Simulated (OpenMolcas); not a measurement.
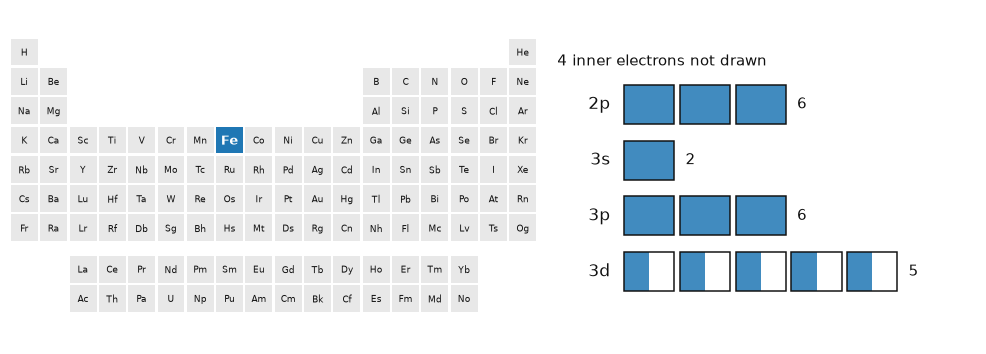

Left, the place of iron in the periodic table; right, the outer shells of the leading configuration of the lowest level: a box for each of the 2l + 1 orbitals, shaded by the share of the shell that is filled, with the electron count at the right.

## Fe³⁺: multiconfigurational calculation (part 1 of 2)

System: Fe³⁺, among 4 point charges of −2.4 e at 1.68 Å, tetrahedron (Td), whose field is part of the energies.
Method: state-averaged CASSCF, active space 5 electrons in the shell 3d, basis ANO-RCC-VTZP, DKH2 scalar Hamiltonian, spin-orbit coupling by RASSI with atomic mean-field integrals (OpenMolcas).

Input file:
```
&GATEWAY
Coord
1

Fe 0.0 0.0 0.0
Basis=ANO-RCC-VTZP
Group=NoSym
NoMove
AngMom=0.0 0.0 0.0
AMFI
XField
4 Angstrom 0
0.969948 0.969948 0.969948 -2.400000
0.969948 -0.969948 -0.969948 -2.400000
-0.969948 0.969948 -0.969948 -2.400000
-0.969948 -0.969948 0.969948 -2.400000
&SEWARD
&RASSCF
FileOrb=start.orb
Symmetry=1
Spin=6
nActEl=5 0 0
Inactive=9
Ras2=5
CIRoot=1 1 1
SDav=1
CIMx=300
Iter=120 100
PrWF=0.3
OrbListing=Nothing
MaxOrb=0
SupSym
1
15 10 11 12 13 14 27 28 29 30 31 32 33 34 35 36
>>> COPY $Project.JobIph JOB001
&RASSCF
FileOrb=start.orb
Symmetry=1
Spin=4
nActEl=5 0 0
Inactive=9
Ras2=5
CIRoot=24 24 1
SDav=24
CIMx=300
Iter=120 100
PrWF=0.3
OrbListing=Nothing
MaxOrb=0
SupSym
1
15 10 11 12 13 14 27 28 29 30 31 32 33 34 35 36
>>> COPY $Project.JobIph JOB002
&RASSCF
FileOrb=start.orb
Symmetry=1
Spin=2
nActEl=5 0 0
Inactive=9
Ras2=5
CIRoot=75 75 1
SDav=75
CIMx=300
Iter=120 100
PrWF=0.3
OrbListing=Nothing
MaxOrb=0
SupSym
1
15 10 11 12 13 14 27 28 29 30 31 32 33 34 35 36
>>> COPY $Project.JobIph JOB003
&RASSI
NrOfJobIphs=3 1 24 75
1
1 2 3 4 5 6 7 8 9 10 11 12 13 14 15 16 17 18 19 20 21 22 23 24
1 2 3 4 5 6 7 8 9 10 11 12 13 14 15 16 17 18 19 20 21 22 23 24 25 26 27
28 29 30 31 32 33 34 35 36 37 38 39 40 41 42 43 44 45 46 47 48 49 50 51
52 53 54 55 56 57 58 59 60 61 62 63 64 65 66 67 68 69 70 71 72 73 74 75
IphNames
JOB001
JOB002
JOB003
EJob
SpinOrbit
DIPRint=1.0
SOCoupling=1000.0
Subsets=2
Property=9
'ANGMOM' 1 'ANGMOM' 2 'ANGMOM' 3 'MLTPL  1' 1 'MLTPL  1' 2 'MLTPL  1' 3
'AMFI' 1 'AMFI' 2 'AMFI' 3
SOProperty=3
'ANGMOM' 1 'ANGMOM' 2 'ANGMOM' 3
```

The file start.orb holds starting orbitals from an earlier step. A driver script formed the levels outside the program, from RASSI's spin-orbit matrix and the active-space energies, averaged over the components of each term or state.

Run as:
```bash
OMP_NUM_THREADS=1 MOLCAS_MEM=1689 MOLCAS_PROJECT=a pymolcas a.inp > a.log  # once for each step of the input, in one work folder
```

The program's output (extracts):
```
--- SEWARD ---
Basis set label: FE.ANO-RCC...6S5P3D2F1G.

      Electronic valence basis set:
      ------------------
      Associated Effective Charge  26.000000 au
      Associated Actual Charge     26.000000 au
      Nuclear Model: Point charge

      Shell  nPrim  nBasis  Cartesian Spherical Contaminant
         s      21       6        X
         p      15       5        X
         d      10       3                 X
         f       6       2                 X
         g       4       1                 X
                  Relativistic Douglas-Kroll-Hess integrals:
                    - DKH order of Hamiltonian: 2
                    - DKH order of Properties : 0
                  Atomic mean-field integrals
--- RASSCF ---
Wave function specifications:
      -----------------------------

      Number of closed shell electrons          18
      Number of electrons in active shells       5
      Max number of holes in RAS1 space          0
      Max nr of electrons in RAS3 space          0
      Number of inactive orbitals                9
      Number of active orbitals                  5
      Number of secondary orbitals              45
      Spin quantum number                      2.5
      State symmetry                             1
Orbital specifications:
      -----------------------

      Symmetry species                           1
                                                 a
      Frozen orbitals                            0
      Inactive orbitals                          9
      Active orbitals                            5
      RAS1 orbitals                              0
      RAS2 orbitals                              5
      RAS3 orbitals                              0
      Secondary orbitals                        45
      Deleted orbitals                           0
      Number of basis functions                 59
      Number of CSFs                             1
      Number of root(s) required                 1
      Iter CI   SX   CI       RASSCF       Energy    max ROT     max BLB   max BLB  Level Ln srch  Step   QN
          iter iter root      energy       change     param      element    value   shift minimum  type update
 Nr of preliminary CI iterations:   1
      Total energies have been shifted. Add                -1000.00 au
        1   1   11    1  -278.29326231    0.00E+00   1.96E-01*   8  22 1 -3.83E-01*  0.00   0.00    SX    NO
        2   1   14    1  -278.52125583   -2.28E-01*  6.23E-02    9  23 1  2.78E-01*  0.00   0.00    SX    NO
        3   1   12    1  -278.54894940   -2.77E-02* -6.25E-02    7  21 1 -1.28E-01*  0.00   0.00    SX    NO
        4   1   13    1  -278.55841759   -9.47E-03*  6.03E-02    7  21 1  8.47E-02*  0.00   0.00    SX    NO
        5   1   12    1  -278.56047710   -2.06E-03* -2.45E-02    9  23 1 -5.42E-02*  0.00   0.56    LS   YES
        6   1   11    1  -278.56422296   -3.75E-03*  1.41E-02   12  34 1  5.93E-03*  0.00   1.09    QN   YES
        7   1   11    1  -278.56430883   -8.59E-05*  5.76E-03   12  34 1 -5.74E-03*  0.00   0.58    LS   YES
        8   1   10    1  -278.56439944   -9.06E-05* -3.93E-04   12  34 1 -9.71E-04*  0.00   1.02    QN   YES
        9   1   10    1  -278.56440159   -2.14E-06*  3.59E-05    7  21 1  2.41E-04*  0.00   0.96    QN   YES
       10   1    7    1  -278.56440161   -2.50E-08*  1.79E-05    8  22 1  2.59E-05   0.00   1.06    QN   YES
       11   1    7    1  -278.56440161   -6.05E-10   7.32E-06    9  23 1 -8.67E-06   0.00   0.65    QN   YES
      Convergence after 11 iterations
       12   1    7    1  -278.56440161   -2.62E-10   7.32E-06    9  23 1 -4.52E-07   0.00   0.65    QN   YES
      Natural orbitals and occupation numbers for root  1
      sym 1:   1.000000   1.000000   1.000000   1.000000   1.000000
::    RASSCF root number  1 Total energy:  -1278.56440161
--- RASSCF ---
Wave function specifications:
      -----------------------------

      Number of closed shell electrons          18
      Number of electrons in active shells       5
      Max number of holes in RAS1 space          0
      Max nr of electrons in RAS3 space          0
      Number of inactive orbitals                9
      Number of active orbitals                  5
      Number of secondary orbitals              45
      Spin quantum number                      1.5
      State symmetry                             1
Orbital specifications:
      -----------------------

      Symmetry species                           1
                                                 a
      Frozen orbitals                            0
      Inactive orbitals                          9
      Active orbitals                            5
      RAS1 orbitals                              0
      RAS2 orbitals                              5
      RAS3 orbitals                              0
      Secondary orbitals                        45
      Deleted orbitals                           0
      Number of basis functions                 59
      Number of CSFs                            24
      Number of root(s) required                24
      Iter CI   SX   CI       RASSCF       Energy    max ROT     max BLB   max BLB  Level Ln srch  Step   QN
          iter iter root      energy       change     param      element    value   shift minimum  type update
 Nr of preliminary CI iterations:   1
      Total energies have been shifted. Add                -1000.00 au
        1   1    6    0  -278.34829402    0.00E+00   2.69E-02   14  31 1 -2.18E-02*  0.00   0.00    SX    NO
        2   1   12    0  -278.34915326   -8.59E-04* -2.09E-02    7  23 1 -2.31E-02*  0.00   0.00    SX    NO
        3   1   11    0  -278.34938339   -2.30E-04* -1.80E-02    7  23 1  1.31E-02*  0.00   0.00    SX    NO
        4   1   11    0  -278.34948202   -9.86E-05*  1.51E-02    7  23 1 -1.02E-02*  0.00   0.00    SX    NO
        5   1   11    0  -278.34955644   -7.44E-05*  6.52E-03    7  23 1  7.72E-03*  0.00   0.56    LS   YES
        6   1    8    0  -278.34967767   -1.21E-04*  2.95E-04   14  36 1 -1.61E-04*  0.00   1.02    QN   YES
        7   1    9    0  -278.34967778   -1.12E-07* -6.15E-05    7  23 1  8.80E-05   0.00   0.77    QN   YES
        8   1    7    0  -278.34967780   -1.80E-08* -4.58E-06    7  23 1 -1.47E-05   0.00   0.94    QN   YES
        9   1    4    0  -278.34967780   -1.86E-10  -1.03E-06   10  32 1  1.21E-06   0.00   0.92    QN   YES
      Convergence after  9 iterations
       10   1    4    0  -278.34967780   -2.27E-12  -1.03E-06   10  32 1 -2.11E-07   0.00   0.92    QN   YES
      Natural orbitals and occupation numbers for root  1
      sym 1:   0.825352   0.433859   1.176034   0.981015   1.583738
      Natural orbitals and occupation numbers for root  2
      sym 1:   0.436862   0.821499   1.580464   0.981839   1.179337
      Natural orbitals and occupation numbers for root  3
      sym 1:   0.263951   0.992428   1.736409   0.995528   1.011684
::    RASSCF root number  1 Total energy:  -1278.40338449
::    RASSCF root number  2 Total energy:  -1278.40338449
::    RASSCF root number  3 Total energy:  -1278.40338449
::    RASSCF root number  4 Total energy:  -1278.39569847
::    RASSCF root number  5 Total energy:  -1278.39569847
::    RASSCF root number  6 Total energy:  -1278.39569847
::    RASSCF root number  7 Total energy:  -1278.39547958
::    RASSCF root number  8 Total energy:  -1278.39502860
::    RASSCF root number  9 Total energy:  -1278.39502860
::    RASSCF root number 10 Total energy:  -1278.36086550
::    RASSCF root number 11 Total energy:  -1278.36086550
::    RASSCF root number 12 Total energy:  -1278.36086550
::    RASSCF root number 13 Total energy:  -1278.35561662
::    RASSCF root number 14 Total energy:  -1278.35561662
::    RASSCF root number 15 Total energy:  -1278.35561662
::    RASSCF root number 16 Total energy:  -1278.35440150
::    RASSCF root number 17 Total energy:  -1278.35440150
::    RASSCF root number 18 Total energy:  -1278.28444200
::    RASSCF root number 19 Total energy:  -1278.27815503
::    RASSCF root number 20 Total energy:  -1278.27815503
::    RASSCF root number 21 Total energy:  -1278.27815503
::    RASSCF root number 22 Total energy:  -1278.27744167
::    RASSCF root number 23 Total energy:  -1278.27744167
::    RASSCF root number 24 Total energy:  -1278.27744167
--- RASSCF ---
Wave function specifications:
      -----------------------------

      Number of closed shell electrons          18
      Number of electrons in active shells       5
      Max number of holes in RAS1 space          0
      Max nr of electrons in RAS3 space          0
      Number of inactive orbitals                9
      Number of active orbitals                  5
      Number of secondary orbitals              45
      Spin quantum number                      0.5
      State symmetry                             1
Orbital specifications:
      -----------------------

      Symmetry species                           1
                                                 a
      Frozen orbitals                            0
      Inactive orbitals                          9
      Active orbitals                            5
      RAS1 orbitals                              0
      RAS2 orbitals                              5
      RAS3 orbitals                              0
      Secondary orbitals                        45
      Deleted orbitals                           0
      Number of basis functions                 59
      Number of CSFs                            75
      Number of root(s) required                75
      Iter CI   SX   CI       RASSCF       Energy    max ROT     max BLB   max BLB  Level Ln srch  Step   QN
          iter iter root      energy       change     param      element    value   shift minimum  type update
 Nr of preliminary CI iterations:   1
      Total energies have been shifted. Add                -1000.00 au
        1   1   10    0  -278.22168096    0.00E+00   1.44E-02   14  31 1 -1.15E-02*  0.00   0.00    SX    NO
        2   1   12    0  -278.22201174   -3.31E-04*  9.99E-03    8  23 1 -1.42E-02*  0.00   0.00    SX    NO
        3   1   12    0  -278.22209984   -8.81E-05*  7.72E-03    8  23 1  8.21E-03*  0.00   0.00    SX    NO
        4   1   12    0  -278.22214107   -4.12E-05* -5.81E-03    8  23 1 -6.30E-03*  0.00   0.00    SX    NO
        5   1   11    0  -278.22216483   -2.38E-05* -2.43E-03    8  23 1  4.57E-03*  0.00   0.58    LS   YES
        6   1    8    0  -278.22219240   -2.76E-05*  3.26E-05   13  35 1  3.00E-05   0.00   1.01    QN   YES
        7   1    7    0  -278.22219240   -4.98E-09   7.01E-06   13  30 1 -4.66E-06   0.00   0.85    QN   YES
      Convergence after  7 iterations
        8   1    7    0  -278.22219240   -3.10E-10   7.01E-06    8  23 1 -2.11E-06   0.00   0.85    QN   YES
      Natural orbitals and occupation numbers for root  1
      sym 1:   0.389306   0.382530   1.630362   0.991120   1.606682
      Natural orbitals and occupation numbers for root  2
      sym 1:   0.398540   0.408107   1.581319   0.969811   1.642223
      Natural orbitals and occupation numbers for root  3
      sym 1:   0.415020   0.966666   1.585507   0.395346   1.637462
::    RASSCF root number  1 Total energy:  -1278.33429815
::    RASSCF root number  2 Total energy:  -1278.33429815
::    RASSCF root number  3 Total energy:  -1278.33429815
::    RASSCF root number  4 Total energy:  -1278.32892240
::    RASSCF root number  5 Total energy:  -1278.32892240
::    RASSCF root number  6 Total energy:  -1278.32892240
::    RASSCF root number  7 Total energy:  -1278.32867551
::    RASSCF root number  8 Total energy:  -1278.32564911
::    RASSCF root number  9 Total energy:  -1278.32564911
::    RASSCF root number 10 Total energy:  -1278.32564911
::    RASSCF root number 11 Total energy:  -1278.32388684
::    RASSCF root number 12 Total energy:  -1278.32383391
::    RASSCF root number 13 Total energy:  -1278.32383391
::    RASSCF root number 14 Total energy:  -1278.30313259
::    RASSCF root number 15 Total energy:  -1278.30313259
::    RASSCF root number 16 Total energy:  -1278.30313259
::    RASSCF root number 17 Total energy:  -1278.29411070
::    RASSCF root number 18 Total energy:  -1278.29411070
::    RASSCF root number 19 Total energy:  -1278.28733258
::    RASSCF root number 20 Total energy:  -1278.28733258
::    RASSCF root number 21 Total energy:  -1278.28733258
::    RASSCF root number 22 Total energy:  -1278.28012021
::    RASSCF root number 23 Total energy:  -1278.27979509
::    RASSCF root number 24 Total energy:  -1278.27979509
::    RASSCF root number 25 Total energy:  -1278.27979509
::    RASSCF root number 26 Total energy:  -1278.27019033
::    RASSCF root number 27 Total energy:  -1278.27019033
::    RASSCF root number 28 Total energy:  -1278.27019033
::    RASSCF root number 29 Total energy:  -1278.26762004
::    RASSCF root number 30 Total energy:  -1278.26762004
```

(Continued in part 2.) Outcome of the run: converged.

The OpenMolcas run behind this took 20 s of wall time on one thread of Intel Xeon 6975P-C (Granite Rapids). The host was shared, so the time is rough.
